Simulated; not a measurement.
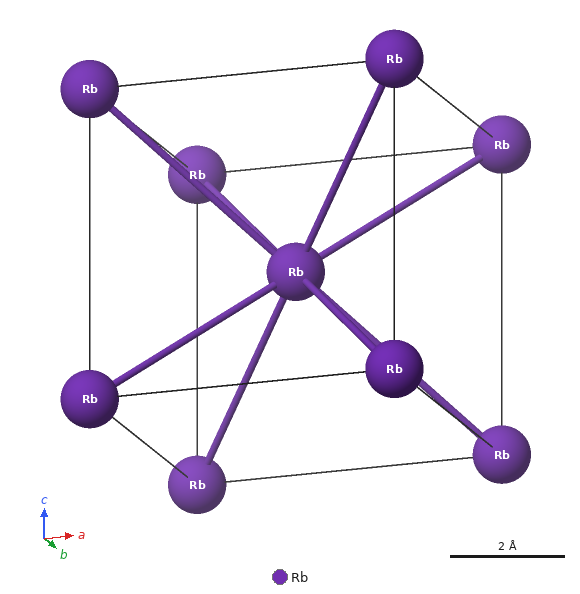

The structure above is drawn in ball-and-stick style and viewed from a general direction. The edges of the conventional unit cell are marked.

Connected in the drawing: Rb–Rb up to 5.37 Å (cut-off distances).

**How many atoms make up the cell?**

2 (rubidium), counting shared atoms by their share.

**To which lattice type does it belong?**

Body-centred cubic.

**Which of the 230 space groups is it?**

Im-3m (No. 229), with Rb on 2a.

**What is the name of this structure type?**

Body-centred cubic (W type).

**Describe the environment of the Rb atoms.**

Each Rb has eight Rb in a cubic arrangement at about 4.9 Å.

**Is the bonded network molecular, chain-like, layered or three-dimensional?**

The bonds build a three-dimensional framework.

The structure was taken from a measured structure from the Crystallography Open Database. Earlier steps of the study may have refined or changed the cell and positions. A calculation with the program used it as input.
